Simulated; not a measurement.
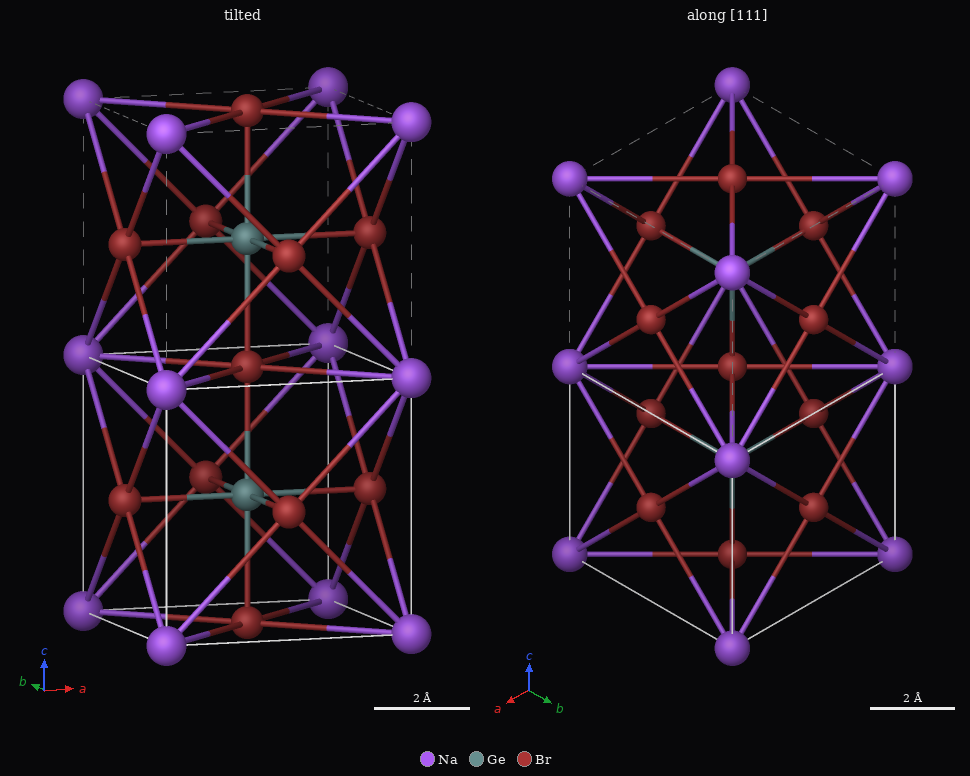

A ball-and-stick rendering, viewed slightly off an axis and along [111]. 1×1×2 cells are drawn; the solid outline is the conventional unit cell.

What can be read from this drawing?

- Formula: NaGeBr$_{3}$.
- The structure has Pm-3m (No. 221) symmetry and a primitive cubic lattice.
- In terms of structure types, this is cubic perovskite.
- In the cell are 1 Na, 1 Ge, 3 Br, which makes 1 formula unit.
- Na bonds to twelve Br in a cuboctahedral arrangement at about 3.9 Å. Each Ge atom is coordinated by six Br in an octahedral arrangement at about 2.7 Å. Around each Br lie four Na and two Ge in a distorted octahedral arrangement (about 3.9 Å to Na, 2.7 Å to Ge).
- The bonds build a three-dimensional framework.

The structure comes from a structure listed in the Materials Project, with elements exchanged, so it need not be a known form of the compound. The final geometry of a relaxation with the program, DFT PBE, scalar-relativistic, plane waves, PAW is shown.

Timing: the PBE cell relaxation behind this (5 atoms in its input) needed 19 s on one thread (processor not recorded). The program was a development build.
